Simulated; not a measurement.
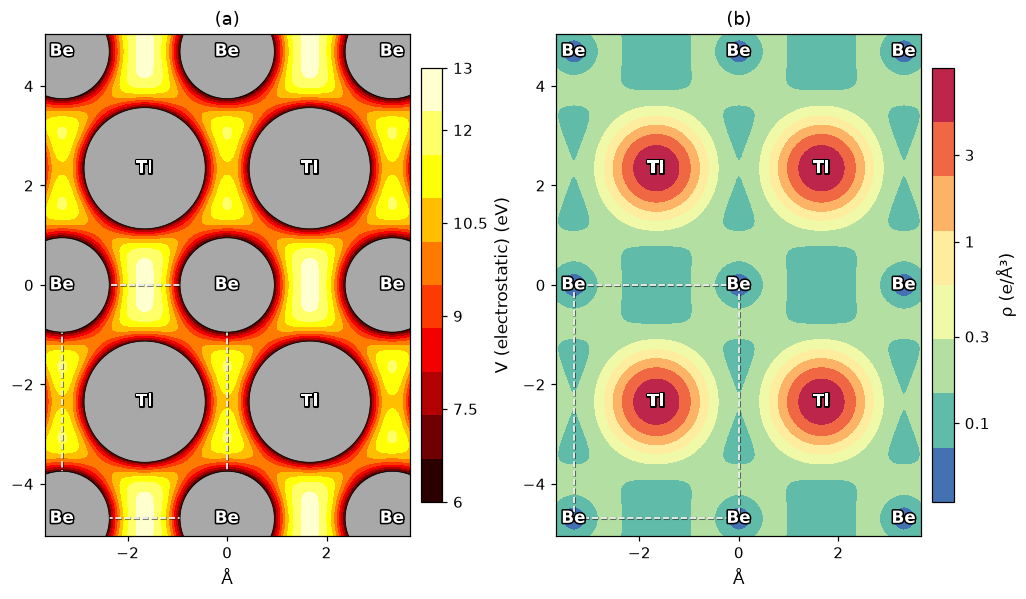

BeTl. (a) electrostatic potential (local pseudopotential plus Hartree) felt by an electron; (b) valence pseudo-density on the (101) plane of the conventional cell. Grey discs cover the atomic cores in the potential map.

Space group Pm-3m; computed without spin polarisation.

Theory: DFT PBEsol, scalar-relativistic, plane waves, PAW.

Input file:

```
crystal:
  lattice:
    - [3.2288591832, 0.0, 0.0]
    - [0.0, 3.2288591832, 0.0]
    - [0.0, 0.0, 3.2288591832]
  atoms:
    - { symbol: Be, position: [0.0, 0.0, 0.0] }
    - { symbol: Tl, position: [0.5, 0.5, 0.5] }
basis:
  ecutwfc: 420
kpoints:
  mp_grid: { grid: [14, 14, 14] }
hamiltonian:
  xc: pbesol
scf:
  occupations: { method: gaussian, width: 0.1 }
output:
  forces: true
  stress: true
  eigenvalues: true
  write_density: true
  write_potential: true
  elf: true
  volumetric_format: npy
relax:
  adjacent_minimum: "off"
  f_tol: 0.01
  max_steps: 60
  cell: { stress_tol: 0.1 }
```

Command:

```sh
dft run input.yaml --threads 1 --pin off --max-ram 2560MiB --backend cpu --events-out ev --progress --plain --runs-dir out
```

Below, planes, directions and counts refer to the conventional cell (a = 3.32 Å, b = 3.32 Å, c = 3.32 Å, α = 90.00°, β = 90.00°, γ = 90.00°).

The fields are those of the run's last geometry, not of the input's.

Question: What do the fields say about this system?

Answer: Atoms in the plane: Be and Tl.
Be–Tl (2.87 Å): ρ is about 0.2 e/Å³ halfway, with its minimum of 0.16 e/Å³ about 1.1 Å from Be.
Between the atoms the lowest density in this plane is 0.1 e/Å³.
Outside the cores the potential energy rises away from the atoms and is highest about 1.6 Å from the nearest atoms; its zero is arbitrary.

Question: Does the calculation make it a metal, or give it a gap?

Answer: It is metallic or semimetallic at this level of theory: no gap opens.

Timing: the PBEsol cell relaxation behind this (2 atoms in its input) took 18 s (wall time) on one thread of Arm Neoverse V1, with a peak memory of 0.34 GiB. The host was shared, and the program was a development build.
